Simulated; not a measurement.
Single-point calculation, with input and output: ZrBr

System: ZrBr (4 atoms in the cell).
Method: DFT PBEsol, scalar-relativistic, plane waves, PAW, no spin polarisation.

The structure derives from an entry of the Crystallography Open Database.

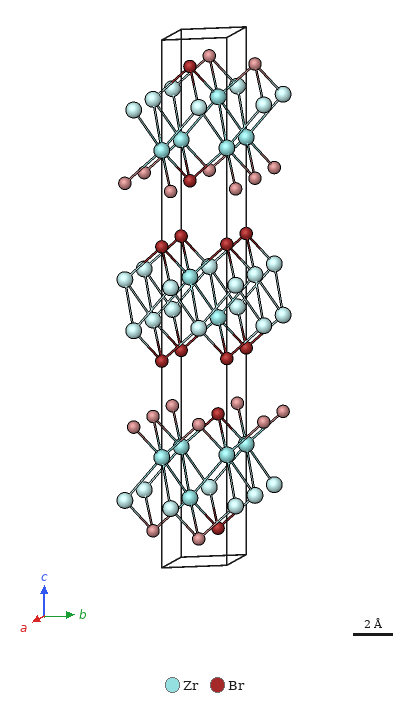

Fig. 1: The structure as given in the input (ball-and-stick view of the cell 3 times as large as that of the calculation, set on its symmetry axes, seen slightly off an axis; neighbours outside the cell are drawn fainter). An atom can appear more than once, as a periodic image.

Input:
```yaml
crystal:
  lattice:
    - [1.7515513874, 1.011258665, 9.357]
    - [-1.7515513874, 1.011258665, 9.357]
    - [0.0, -2.02251733, 9.357]
  atoms:
    - { symbol: Zr, position: [0.2092, 0.2092, 0.2092] }
    - { symbol: Zr, position: [0.7908, 0.7908, 0.7908] }
    - { symbol: Br, position: [0.3917, 0.3917, 0.3917] }
    - { symbol: Br, position: [0.6083, 0.6083, 0.6083] }
basis:
  ecutwfc: 420
kpoints:
  mp_grid: { grid: [18, 18, 18] }
hamiltonian:
  xc: pbesol
scf:
  occupations: { method: gaussian, width: 0.15 }
output:
  forces: true
  stress: true
  eigenvalues: true
```

Machine: 1 thread of Arm Neoverse V1, 24 GiB of memory available, shared host.

Command:
```bash
dft run input.yaml --threads 1 --pin off --max-ram 2560MiB --backend cpu --events-out ev --progress --plain --runs-dir out
```

Log:
```
basis.fft_grid_basis auto: the FFT boxes are laid along the combinations [[1, 0, -1], [0, 1, -1], [0, 0, 1]] of the cell's own vectors, 3.503, 3.503 and 9.573 Å long. The dense box has 24×24×64 points. Along the cell's own vectors, as sized, it would have 64×64×64, 7.11 times as many. Of the 12 symmetry operations that the crystal satisfies within crystal.symmetry.tolerance (time reversal apart; of a slab, those that keep its plane) the dense box along the cell's own vectors carries 12, and the one as laid loses 8 of those. basis.fft_grid_basis: typed keeps the cell's own vectors: state it where this run's energies or levels are differenced outside the engine with another run's, or held beside a run that keeps those vectors.
Engine: dft, aarch64-unknown-linux-gnu
Pseudopotentials: kind: paw
Pseudopotential: Zr, paw, valence charge 12, recommended cutoff 420 eV (normal), Zr.paw
Pseudopotential: Br, paw, valence charge 7, recommended cutoff 420 eV (normal), Br.paw
Functional definition: PBEsol
  exchange = pbesol_x
  correlation = pbesol_c
Crystal: 4 atoms, lattice volume = 99.443 Å³
Basis set: ecut = 420 eV, 1927 PW (Γ), FFT grids on a1−a3, a2−a3, a3, exchange–correlation on 48×48×128 points (8 copies of the dense FFT grid, shifted against one another)
Bands: 23, of which v1, the nominal top of the filled ones, is band 19 counted from 1 (18 counted from 0)
Symmetry: 12 space group operations
Space group: R-3m (ITA 166), of the structure as read, at distance tolerance 4.6e-5 Å
k-points: 580 of 5832
Non-local potential: Zr, projectors of the file, l = 0: 3, l = 1: 2, l = 2: 2, l = 3: 2
Non-local potential: Br, projectors of the file, l = 0: 2, l = 1: 2, l = 2: 2
PAW form: soft (Blöchl's): semilocal exchange-correlation on the pseudo side does not see the compensation charge
PAW frozen core: Zr, regenerated for the run's functional, and the local potential with it (the file was generated under x = pbe(κ = 0.804, μ = 0.2195149727645171), c = pbe(β = 0.06672455060314922))
PAW frozen core: Br, regenerated for the run's functional, and the local potential with it (the file was generated under x = pbe(κ = 0.804, μ = 0.2195149727645171), c = pbe(β = 0.06672455060314922))
PAW one-centre angular grid: Zr, 590 points (default); XC on 64 Gauss nodes
PAW one-centre angular grid: Br, 110 points (default); XC on 64 Gauss nodes
Initial density: superposition of atomic densities (neutral atoms: chi_scale 0, normalization atom), corrected by the library's trained network
Initial wavefunctions: pseudopotential atomic-orbital guess
Functional: x = pbesol(κ = 0.804, μ = 0.12345679012345678), c = pbesol(β = 0.046)
SCF iter   1: F=—  HF=-13734.381907 eV  |F-HF|=—  |Δ(HF+E_count)|=         —  Δρ=3.74e-3  dr2=8.22e-3  ethr=1.77e-3  ⟨swp⟩=5.8  Hψ=63940  notcnv=0
preconditioner: auto → LDOS  [metal: Δε(μ)=0.006 eV  Ē_g=7.621 eV  σ=0.150 eV  W_gap=0.02  n_scr=24 (ndim 8)  ℏωp=17.5 eV  f_vac=0.021  D(μ)=1.04/eV (n_scr^D=4)  β→1.0]
SCF iter   2: F=—  HF=-13734.385954 eV  |F-HF|=—  |Δ(HF+E_count)|=   4.05e-3  Δρ=1.51e-3  dr2=7.41e-3  ethr=2.16e-5  ⟨swp⟩=2.2  Hψ=29292  notcnv=0
SCF iter   3: F=—  HF=-13734.384933 eV  |F-HF|=—  |Δ(HF+E_count)|=   1.02e-3  Δρ=7.68e-4  dr2=3.18e-3  ethr=1.95e-5  ⟨swp⟩=2.0  Hψ=19330  notcnv=0
SCF iter   4: F=—  HF=-13734.384450 eV  |F-HF|=—  |Δ(HF+E_count)|=   4.84e-4  Δρ=2.70e-4  dr2=2.18e-4  ethr=8.36e-6  ⟨swp⟩=2.0  Hψ=16955  notcnv=0
SCF iter   5: F=—  HF=-13734.384412 eV  |F-HF|=—  |Δ(HF+E_count)|=   3.74e-5  Δρ=5.84e-5  dr2=9.29e-6  ethr=5.75e-7  ⟨swp⟩=2.0  Hψ=16813  notcnv=0
SCF iter   6: F=—  HF=-13734.384404 eV  |F-HF|=—  |Δ(HF+E_count)|=   8.45e-6  Δρ=9.33e-6  dr2=7.99e-8  ethr=2.63e-10  ⟨swp⟩=6.1  Hψ=74828  notcnv=0
SCF iter   7: F=-13734.384404 eV  HF=-13734.384404 eV  |F-HF|=3.25e-9  |Δ(HF+E_count)|=   2.26e-8  Δρ=2.00e-6  dr2=5.55e-9  ethr=2.10e-10  ⟨swp⟩=3.0  Hψ=49998  notcnv=0
SCF 1 converged in 7 iterations: F = -13734.384404 eV  dr2 = 5.55e-9
  greatest PAW one-centre occupation: 0.996 electrons in one spin orbital (limit 2), on the Zr atom at site 1 (counted from 0), in its partial waves of l = 0
SCF converged after 7 iterations
Free energy (F): -13734.384404 eV
Harris-Foulkes:  -13734.384404 eV  (|F-HF|=3.25e-9)
Internal energy: -13734.372667 eV  (E = F + TS)
E sigma→0 (E₀):  -13734.378535 eV
Entropy (-TS):   -0.011737 eV (-2.934 meV/atom)
Fermi energy:    10.261497 eV
--- Per-component energies (eV) ---
  E_band       = -277.623262
  E_kinetic    = 931.999047
  E_local      = -2470.580074  (includes V_loc(G=0)·N_el)
  E_nonlocal   = 304.157398
  E_hartree    = 865.918097
  E_xc         = -844.218927
  E_vxc        = -588.722658  (∫ρ·V_xc dr)
  E_paw        = -10205.842284  (= ΣΔE_a)
  E_vpaw       = -186.312878  (= ΣTr[D̂ρ^β])
  E_aug_tail   = 0.000045  (compensation charges beyond the density's cutoff)
  E_ewald      = -2316.321951
  E_core_change = 0.515982  (= ΣΔE_core)
  E_smearing   = -0.011737  (= −TS)
  E_closure    = 0.000000  (closes the sum)
  Σ components = -13734.384404   (vs F -13734.384404, Δ=0.00e0)
--- Forces (eV/Å), atoms counted from 1 ---
  atom   1  Zr    -0.00000000    -0.00000000    -0.42702952
  atom   2  Zr     0.00000000     0.00000000     0.42702952
  atom   3  Br     0.00000000     0.00000000    -0.02283691
  atom   4  Br     0.00000000    -0.00000000     0.02283691
  max |Σ_I F_I| component: 1.08e-16 eV/Å
--- Stress (GPa, compression-positive) ---
       -1.272576       0.000000      -0.000000
        0.000000      -1.272576      -0.000000
       -0.000000      -0.000000      -0.685820
  P = ⅓ Tr σ = -1.0770 GPa (-10.770 kbar)
--- Band table (eV; the first three rows and the last of 580) ---
  k-point 0: bands = ["-39.1769", "-39.0899", "-17.5401", "-17.0744", "-17.0468", "-17.0468", "-16.9392", "-16.9392", "-7.2152", "-7.0009", "3.3229", "4.6241", "6.5207", "6.5207", "6.6879", "6.6879", "7.6341", "8.8576", "10.5294", "10.5294", "10.8442", "11.1634", "11.1634"]
  k-point 1: bands = ["-39.1754", "-39.0895", "-17.5356", "-17.1029", "-17.0503", "-17.0295", "-16.9495", "-16.9404", "-7.1959", "-6.9855", "3.3655", "4.6489", "6.3865", "6.4784", "6.4949", "6.6682", "7.7343", "8.8396", "10.4262", "10.5343", "10.8887", "11.1968", "11.2034"]
  k-point 2: bands = ["-39.1709", "-39.0885", "-17.5228", "-17.1511", "-17.0605", "-17.0150", "-16.9772", "-16.9442", "-7.1396", "-6.9406", "3.4878", "4.7164", "5.9821", "6.0586", "6.4236", "6.6077", "7.9042", "8.7929", "10.1847", "10.5689", "10.9440", "11.2853", "11.3164"]
  k-point 579: bands = ["-39.1769", "-39.0899", "-17.5399", "-17.0746", "-17.0468", "-17.0468", "-16.9392", "-16.9392", "-7.1873", "-7.0307", "3.6248", "4.1492", "6.5865", "6.5865", "6.6182", "6.6182", "8.3223", "8.3955", "10.5092", "10.5092", "10.8612", "11.2006", "11.2006"]
```

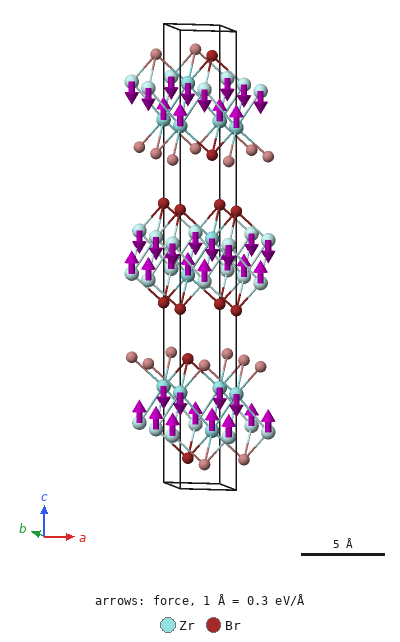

Fig. 2: Forces on the atoms as pink arrows (ball-and-stick view of the cell 3 times as large as that of the calculation, set on its symmetry axes, seen slightly off an axis; neighbours outside the cell are drawn fainter); the smallest are left out. The largest act on Zr1, Zr2 (0.43 eV/Å). Atoms are counted from 1 in the order of the input and aren't labelled in the picture. The geometry is not a stationary point of this energy.

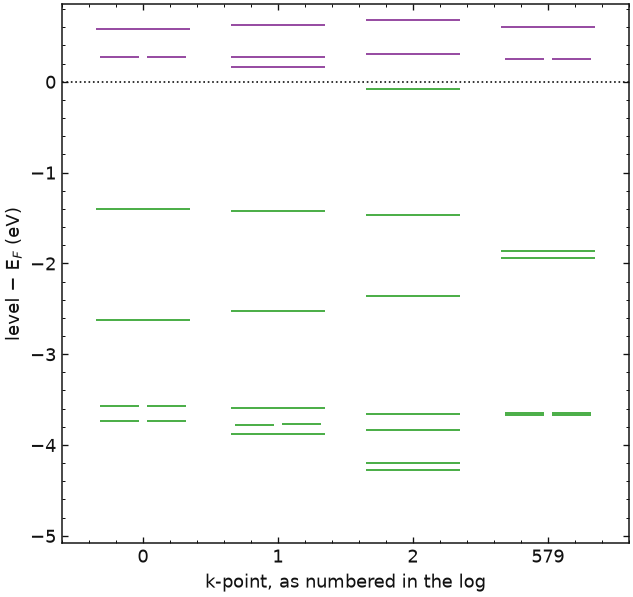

Fig. 3: Kohn–Sham levels near the Fermi level (dotted) at the few k-points that the log prints; levels within 0.02 eV of each other stand side by side. The system is metallic on the full mesh.

Results in brief:

- outcome: converged
- space group (tolerance 0.01 Å): R-3m (166)
- electrons treated: 38
- free energy: −13734.3844 eV
- Fermi energy: 10.261 eV
- gap on the k-point mesh: none (metallic)
- pressure: −1.08 GPa
- largest force (length of the vector): 0.427 eV/Å
- wall time: 79 s
- peak memory: 1.1 GiB
